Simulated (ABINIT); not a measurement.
## Optical response of BaF2 (Frankdicksonite)

Wanted: where BaF2 (Frankdicksonite) starts to absorb, how strongly, and its refractive index.

Main program and level: ABINIT 10.8.3; DFT, PBE, plane waves with norm-conserving potentials (PseudoDojo), scalar-relativistic, independent-particle linear optical response without local fields.

### 1. The starting structure

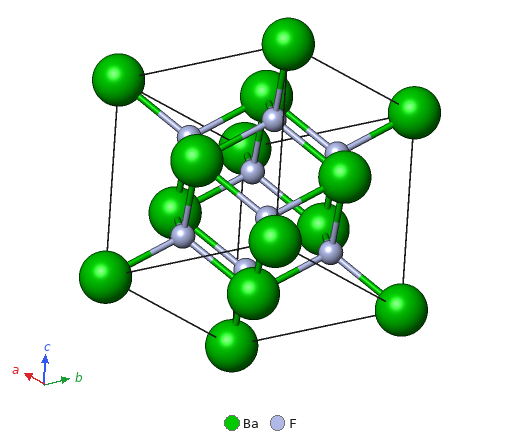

The cell as given, from a free direction (barium green, fluorine light blue). This picture shows the conventional cell, with its axes. Some periodic images of atoms are drawn too.

### 2. Ground state, bands and velocity matrix elements

The self-consistent density comes first; it also tells whether there is a gap, which decides the occupations and the need for a Drude term.

This step: DFT, PBE, plane waves with norm-conserving potentials (PseudoDojo), scalar-relativistic, ground state, bands at fixed density and velocity matrix elements (ABINIT 10.8.3).

run.abi

```
# ground state, bands on a dense mesh, and the derivatives d/dk of the wave functions
ndtset 3

ngkpt1 6 6 6
shiftk1 0.0 0.0 0.0
tolvrs1 1.0d-12
nband1 16
prtden1 1

iscf2 -2
getden2 1
ngkpt2 9 9 9
shiftk2 0.0 0.0 0.0
kptopt2 1
nband2 40
nbdbuf2 4
tolwfr2 1.0d-14

optdriver3 8
wfk_task3 "wfk_ddk"
prtevk3 1
getwfk3 2
getden3 1
iscf3 -2
ngkpt3 9 9 9
shiftk3 0.0 0.0 0.0
kptopt3 1
nband3 40

nshiftk 1
occopt 3
tsmear 0.001837
ecut 45.0
nstep 80
iomode 3
chksymbreak 0
chkprim 0
chksymtnons 0
acell 3*1.0 Angstrom
rprim
  0.000000000000 3.100050000000 3.100050000000
  3.100050000000 0.000000000000 3.100050000000
  3.100050000000 3.100050000000 0.000000000000
natom 3
ntypat 2
znucl 56 9
typat 1 2 2
xred
  0.000000000000 0.000000000000 0.000000000000
  0.750000000000 0.750000000000 0.750000000000
  0.250000000000 0.250000000000 0.250000000000
pseudos "Ba.upf, F.upf"
```

Command:

```console
> mpirun -n 4 abinit run.abi
```

Numbers of over 12 decimals in the logs are rounded to 6 here.

Output:

```text
DATASET    1 : space group Fm -3 m (#225); Bravais cF (face-center cubic)
 DATASET    2 : space group Fm -3 m (#225); Bravais cF (face-center cubic)
 DATASET    3 : space group Fm -3 m (#225); Bravais cF (face-center cubic)
            ngfft          54      54      54
                         0.11111    0.11111    0.05556    0.02778    0.11111    0.05556
                         0.01389    0.11111    0.11111    0.05556
                         0.03292    0.03292    0.03292    0.03292    0.03292    0.03292
                         0.01646    0.00823    0.03292    0.03292    0.03292    0.03292
                         0.01646    0.00823    0.03292    0.03292    0.01646    0.00823
                         0.01646    0.03292    0.06584    0.06584    0.03292    0.06584
                         0.06584    0.03292    0.03292    0.03292    0.03292
                         0.03292    0.03292    0.03292    0.03292    0.03292    0.03292
                         0.01646    0.00823    0.03292    0.03292    0.03292    0.03292
                         0.01646    0.00823    0.03292    0.03292    0.01646    0.00823
                         0.01646    0.03292    0.06584    0.06584    0.03292    0.06584
                         0.06584    0.03292    0.03292    0.03292    0.03292
== DATASET  1 ==================================================================
 Real(R)+Recip(G) space primitive vectors, cartesian coordinates (Bohr,Bohr^-1):
 R(1)=  0.0000000  5.8582455  5.8582455  G(1)= -0.0853498  0.0853498  0.0853498
 R(2)=  5.8582455  0.0000000  5.8582455  G(2)=  0.0853498 -0.0853498  0.0853498
 R(3)=  5.8582455  5.8582455  0.0000000  G(3)=  0.0853498  0.0853498 -0.0853498
 Unit cell volume ucvol=  4.0209872E+02 bohr^3
 Angles (23,13,12)=  6.00000000E+01  6.00000000E+01  6.00000000E+01 degrees
 getcut: wavevector=  0.0000  0.0000  0.0000  ngfft=  54  54  54
     iter   Etot(hartree)      deltaE(h)  residm     vres2
 ETOT  1  -77.453059625502    -7.745E+01 1.137E-01 7.886E+02
 ETOT  2  -77.487100944247    -3.404E-02 4.810E-03 8.801E+02
 ETOT  3  -77.653396836823    -1.663E-01 2.718E-03 3.500E+01
 ETOT  4  -77.657099802199    -3.703E-03 1.454E-03 3.722E+00
 ETOT  5  -77.657391294975    -2.915E-04 6.363E-05 8.840E-02
 ETOT  6  -77.657391623506    -3.285E-07 1.376E-04 9.122E-03
 ETOT  7  -77.657392114441    -4.909E-07 2.312E-05 6.873E-05
 ETOT  8  -77.657392115348    -9.065E-10 1.404E-05 4.139E-06
 ETOT  9  -77.657392115687    -3.395E-10 1.055E-05 5.658E-08
 ETOT 10  -77.657392115692    -5.002E-12 5.435E-06 6.086E-10
 ETOT 11  -77.657392115691     6.111E-13 5.043E-06 2.174E-12
 ETOT 12  -77.657392115691     1.990E-13 2.589E-06 2.154E-14
 At SCF step   12       vres2   =  2.15E-14 < tolvrs=  1.00E-12 =>converged.
 Cartesian components of stress tensor (hartree/bohr^3)
  sigma(1 1)= -5.66765746E-05  sigma(3 2)=  0.00000000E+00
  sigma(2 2)= -5.66765746E-05  sigma(3 1)=  0.00000000E+00
  sigma(3 3)= -5.66765746E-05  sigma(2 1)=  0.00000000E+00
 Mean square residual over all n,k,spin=   10.893E-09; max=  25.895E-07
 Fermi (or HOMO) energy (hartree) =   0.17369   Average Vxc (hartree)=  -0.32602
 Eigenvalues (hartree) for nkpt=  16  k points:
 kpt#   1, nband= 16, wtk=  0.00463, kpt=  0.0000  0.0000  0.0000 (reduced coord)
  -0.82004   -0.66610   -0.66422   -0.26237   -0.26237   -0.26237   -0.02705   -0.02705
  -0.02705    0.02412    0.02412    0.02412    0.27760    0.36682    0.36682    0.44708
   2.00000    2.00000    2.00000    2.00000    2.00000    2.00000    2.00000    2.00000
   2.00000    2.00000    2.00000    2.00000    0.00000    0.00000    0.00000    0.00000
kinetic             :  3.89503091163187E+01
hartree             :  2.10015853007706E+01
xc                  : -1.78558926221251E+01
Ewald energy        : -5.28801067633084E+01
psp_core            :  2.17880903411369E+00
local_psp           : -6.73223088428190E+01
non_local_psp       : -1.72978733864169E+00
internal            : -7.76573921156912E+01
'-kT*entropy'       :  1.87942934344109E-15
total_energy        : -7.76573921156912E+01
total_energy_eV     : -2.11316529171567E+03
 Cartesian components of stress tensor (hartree/bohr^3)
  sigma(1 1)= -5.66765746E-05  sigma(3 2)=  0.00000000E+00
  sigma(2 2)= -5.66765746E-05  sigma(3 1)=  0.00000000E+00
  sigma(3 3)= -5.66765746E-05  sigma(2 1)=  0.00000000E+00
-Cartesian components of stress tensor (GPa)         [Pressure=  1.6675E+00 GPa]
== DATASET  2 ==================================================================
 Real(R)+Recip(G) space primitive vectors, cartesian coordinates (Bohr,Bohr^-1):
 R(1)=  0.0000000  5.8582455  5.8582455  G(1)= -0.0853498  0.0853498  0.0853498
 R(2)=  5.8582455  0.0000000  5.8582455  G(2)=  0.0853498 -0.0853498  0.0853498
 R(3)=  5.8582455  5.8582455  0.0000000  G(3)=  0.0853498  0.0853498 -0.0853498
 Unit cell volume ucvol=  4.0209872E+02 bohr^3
 Angles (23,13,12)=  6.00000000E+01  6.00000000E+01  6.00000000E+01 degrees
 getcut: wavevector=  0.0000  0.0000  0.0000  ngfft=  54  54  54
 Mean square residual over all n,k,spin=   43.969E-16; max=  99.833E-16
 Eigenvalues (hartree) for nkpt=  35  k points:
 kpt#   1, nband= 40, wtk=  0.00137, kpt=  0.0000  0.0000  0.0000 (reduced coord)
  -0.82004   -0.66610   -0.66422   -0.26237   -0.26237   -0.26237   -0.02705   -0.02705
  -0.02705    0.02412    0.02412    0.02412    0.27760    0.36682    0.36682    0.44708
   0.44708    0.44708    0.58784    0.58784    0.58784    0.76922    0.84848    0.90093
   0.90093    0.90093    0.91977    0.91977    0.92890    0.92890    0.92890    0.95151
   0.95151    0.95151    1.22049    1.22049    1.22049    1.31022    1.31024    1.32956
== DATASET  3 ==================================================================
            ngfft          54      54      54
                         0.11111    0.11111    0.05556    0.02778    0.11111    0.05556
                         0.01389    0.11111    0.11111    0.05556
                         0.03292    0.03292    0.03292    0.03292    0.03292    0.03292
                         0.01646    0.00823    0.03292    0.03292    0.03292    0.03292
                         0.01646    0.00823    0.03292    0.03292    0.01646    0.00823
                         0.01646    0.03292    0.06584    0.06584    0.03292    0.06584
                         0.06584    0.03292    0.03292    0.03292    0.03292
                         0.03292    0.03292    0.03292    0.03292    0.03292    0.03292
                         0.01646    0.00823    0.03292    0.03292    0.03292    0.03292
                         0.01646    0.00823    0.03292    0.03292    0.01646    0.00823
                         0.01646    0.03292    0.06584    0.06584    0.03292    0.06584
                         0.06584    0.03292    0.03292    0.03292    0.03292
[shortened to cell, iterations, levels, energies and stress; the echo of variables, forces, comments, warnings and credits are left out]
```

Wall time 76 s (4 MPI ranks of Arm Neoverse V1, shared host); peak memory 0.14 GiB.

This step gave:

```
total energy           : -77.66 Ha
gap on the k-mesh      : 6.81 eV
direct gap on the mesh : 6.897 eV
```

There is a gap, 6.81 eV on this mesh (points off the mesh can give less), so no carriers' term is needed.

### 3. Optical response

The spectrum is a sum over vertical transitions between filled and empty bands at the fixed density, so many empty bands are needed.

This step: DFT, PBE, plane waves with norm-conserving potentials (PseudoDojo), scalar-relativistic, independent-particle linear optical response without local fields (ABINIT 10.8.3).

optic.abi

```
&FILES
 ddkfile_1 = 'runo_DS3_1_EVK.nc',
 ddkfile_2 = 'runo_DS3_2_EVK.nc',
 ddkfile_3 = 'runo_DS3_3_EVK.nc',
 wfkfile = 'runo_DS2_WFK.nc'
/
&PARAMETERS
 broadening = 0.001837,
 domega = 0.0020212,
 maxomega = 0.80849,
 scissor = 0.0,
 tolerance = 0.002,
 nband_sum = 36
/
&COMPUTATIONS
 num_lin_comp = 1,
 lin_comp = 11,
 num_nonlin_comp = 0,
 num_linel_comp = 0,
 num_nonlin2_comp = 0
/
```

Command:

```console
> optic optic.abi
```

Output:

```text

 OPTIC has originally been developed by
 S. Sharma, J. K. Dewhurst and C. Ambrosch-Draxl, Phys. Rev. B 67, 165332 (2003), and
 S. Sharma and C. Ambrosch-Draxl, Physica Scripta T 109 (2004).

 rprimd(bohr)      =   0.00000   5.85825   5.85825
                       5.85825   0.00000   5.85825
                       5.85825   5.85825   0.00000
 natom             =       3
 nkpt,mband        =      35      40
 ecut              =  45.00000 Ha
 newocc: new Fermi energy is       0.113520 , with nelect=     24.000000, Number of bisection calls: 4
 Fermi level: 3.0890  (eV)

 fermie            =   0.11352 Ha   3.08904 eV
 Scissor shift     =   0.00000 Ha
 Tolerance on closeness to singularities     =   0.00200 Ha
 Smearing factor      =   0.00184 Ha
 Will use the antiresonant approximation (meaning that the antiresonant terms are neglected)
 Will not perform the bands decomposition
 linear coeffs to be calculated :
 11
 non-linear coeffs to be calculated :

 electronic part of electro-optic coeffs to be calculated :

 non-linear coeffs (V2) to be calculated :

 linear optic matrix elements will be printed :0
 optic : Call pmat2cart
 No scissor shift to be applied. Returning to main optic routine.
 optic : Call linopt
  linopt            1           1
 calculated the component:           1           1   of dielectric function
  with broadening:         (0.000000,1.83700000000000009E-003)
 and scissors shift:   0.000000
 energy window:   55.525712      eV   2.040532      Ha
 optic : Call nlinopt
 optic : Call linelop
 optic : Call nonlinopt

================================================================================

 Calculation completed.
-
program: optic
version: 10.8.3
start_datetime:
end_datetime:
overall_cpu_time:           0.2
overall_wall_time:           0.2
mpi_procs: 1
omp_threads: 1
...
```

Run time: 0.64 s. Hardware: 1 thread; peak memory 0.05 GiB.

Read-outs, printed or worked out from the files:

```
electronic dielectric constant ε∞, mean over x, y and z (by symmetry where fewer were run) : 2.452
```

The Im ε, E ∥ x has structure finer than the step of the table below, so its rows give means over 2 eV, whole bins alone (the curve runs from 0.0550 to 21.9 eV). Peaks (eV: height): 9.6: 5.36, 9.8: 4.96, 10.3: 4.48, 11.9: 3.51, 17.6: 6.38, 18.4: 4.33, 19.6: 5.77.

Sum at mesh points, not converged in k; values under the direct gap are tails of Lorentzian lines. Im ε, E ∥ x against photon energy; means over each step:

| photon energy (eV) | Im ε, E ∥ x |
| --- | --- |
| 2 | 0.00213 |
| 4 | 0.00561 |
| 6 | 0.0252 |
| 8 | 0.826 |
| 10 | 3.25 |
| 12 | 1.75 |
| 14 | 0.669 |
| 16 | 1.54 |
| 18 | 3.80 |
| 20 | 2.10 |

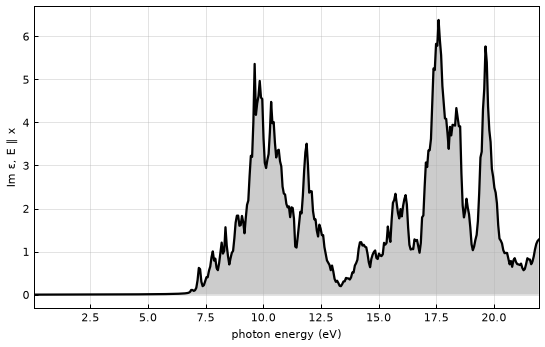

Im ε, E ∥ x, plotted against photon energy.

The reflectivity at normal incidence, E ∥ x has structure finer than the step of the table below, so its rows give means over 1 eV, whole bins alone (the curve runs from 0.0550 to 21.9 eV). Peaks (eV: height): 9.6: 25.0, 10.3: 22.6, 11.9: 22.8, 15.7: 12.5, 17.7: 32.0, 18.6: 44.8, 20.2: 57.7.

Sum at mesh points, not converged in k. The reflectivity at normal incidence, E ∥ x by photon energy; means over each step:

| photon energy (eV) | reflectivity at normal incidence, E ∥ x (%) |
| --- | --- |
| 1 | 4.91 |
| 2 | 5.04 |
| 3 | 5.27 |
| 4 | 5.65 |
| 5 | 6.24 |
| 6 | 7.23 |
| 7 | 9.23 |
| 8 | 11.3 |
| 9 | 14.9 |
| 10 | 20.8 |
| 11 | 14.6 |
| 12 | 14.9 |
| 13 | 4.79 |
| 14 | 4.64 |
| 15 | 6.52 |
| 16 | 9.89 |
| 17 | 15.5 |
| 18 | 28.6 |
| 19 | 23.5 |
| 20 | 45.6 |
| 21 | 40.0 |

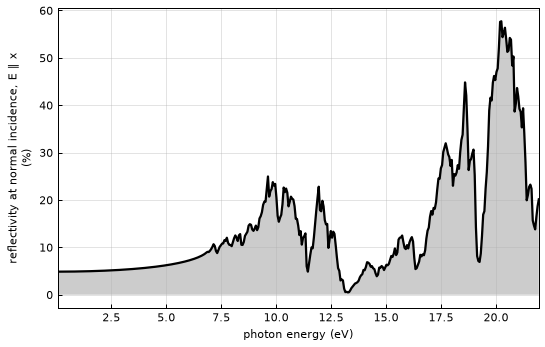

Reflectivity at normal incidence, E ∥ x, plotted against photon energy.

The loss function −Im 1/ε at q → 0, E ∥ x has structure finer than the step of the table below, so its rows give means over 1 eV, whole bins alone (the curve runs from 0.0550 to 21.9 eV). Peaks (eV: height): 11.4: 0.550, 12.8: 0.991, 16.3: 0.351, 19.1: 0.953, 21.3: 1.49, 21.6: 1.37.

Sum at mesh points, not converged in k; values under the direct gap are tails of Lorentzian lines. Loss function −Im 1/ε at q → 0, E ∥ x against energy loss; means over each step:

| energy loss (eV) | loss function −Im 1/ε at q → 0, E ∥ x |
| --- | --- |
| 1 | 1.6e-4 |
| 2 | 3.4e-4 |
| 3 | 5.3e-4 |
| 4 | 7.8e-4 |
| 5 | 0.00113 |
| 6 | 0.00179 |
| 7 | 0.0143 |
| 8 | 0.0527 |
| 9 | 0.0704 |
| 10 | 0.179 |
| 11 | 0.376 |
| 12 | 0.400 |
| 13 | 0.534 |
| 14 | 0.148 |
| 15 | 0.149 |
| 16 | 0.217 |
| 17 | 0.117 |
| 18 | 0.226 |
| 19 | 0.438 |
| 20 | 0.235 |
| 21 | 0.843 |

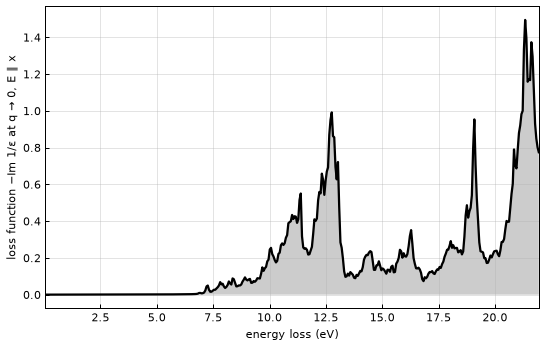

Loss function −Im 1/ε at q → 0, E ∥ x, plotted against energy loss.

At chosen wavelengths:

| wavelength (nm) | n | k | R (%) | 1/α |
| --- | --- | --- | --- | --- |
| 1550 | 1.57 | 0.000 | 4.9 | 495 µm |
| 1064 | 1.57 | 0.000 | 4.9 | 231 µm |
| 800 | 1.57 | 0.000 | 5.0 | 128 µm |
| 532 | 1.58 | 0.001 | 5.1 | 54 µm |
| 405 | 1.60 | 0.001 | 5.3 | 29 µm |
| 308 | 1.62 | 0.002 | 5.7 | 15 µm |
| 248 | 1.66 | 0.003 | 6.2 | 7.6 µm |

Below the direct gap, k and the depth come from the tails of the Lorentzian lines, not from transitions.

### 4. Summary of results

```json
{
 "electronic dielectric constant ε∞, mean over x, y and z (by symmetry where fewer were run) (independent particles)": "2.45"
}
```

What this shows: At this level (PBE, independent particles) BaF2 has ε∞ = 2.45 and n = 1.57 at 1550 nm. On the mesh the gap is 6.81 eV and the least direct gap 6.90 eV, so on this mesh the band edges lie at different points. Excitons and phonon-assisted transitions are missing, and so are local fields; PBE gaps are as a rule too small, which pulls the onset down and ε∞ up. Spin-orbit coupling is left out although heavy atoms are present. The sum runs over mesh points 0.20 Å⁻¹ apart with no interpolation, so peaks are partly noise of the mesh and static values carry its error. Besides steps told in other documents, this task had 1 run with a known fault of program or setting; those not told in a step above aren't shown.

[Logs are printed without paths, hosts, clocks, repeated set-up lines and the standing remarks that a program may print on its own settings, such as how far it seeks lower states.]

[Hosts, paths, dates, database ids (printed as entryN), source tags and the programs' standing remarks are cut or masked in the printed files.]
